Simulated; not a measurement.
# LaRh₃B₂: vibrational heat capacity

LaRh₃B₂, hexagonal, space group P6/mmm (No. 191), with a = 5.414 Å and c = 3.091 Å. The phonons behind the curve were computed with LDA by density-functional perturbation theory on 2 × 2 × 4 wavevectors (a plane-wave cutoff of 420 eV and 10 × 10 × 12 k-points), at the computed lattice constants.

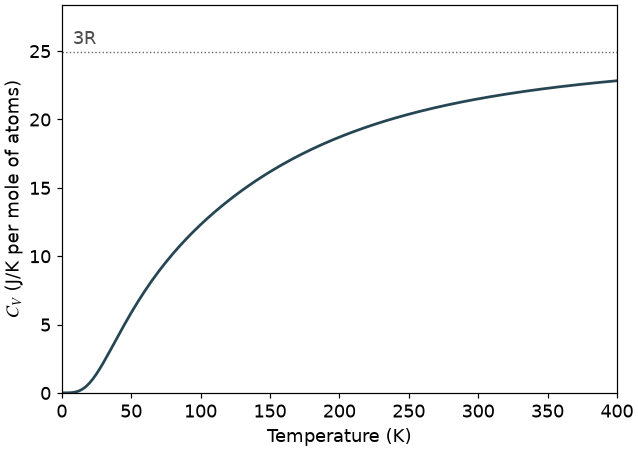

At 300 K the heat capacity is 21.5 J/K per mole of atoms, 86 % of the classical 3R = 24.9. It passes half of the classical value at 102 K. The highest phonon frequency is 653 cm⁻¹, which corresponds to 939 K: far below that temperature the stiffest modes are hardly excited. All of this is harmonic, at constant volume.

Run time: 11 s on 1 × NVIDIA GB200 with 16 threads of Arm Neoverse V2, shared host (DFPT phonons, LDA, LaB2Rh3, 6 atoms, k-mesh 10×10×12, cutoff 420 eV, q-mesh 2×2×4).
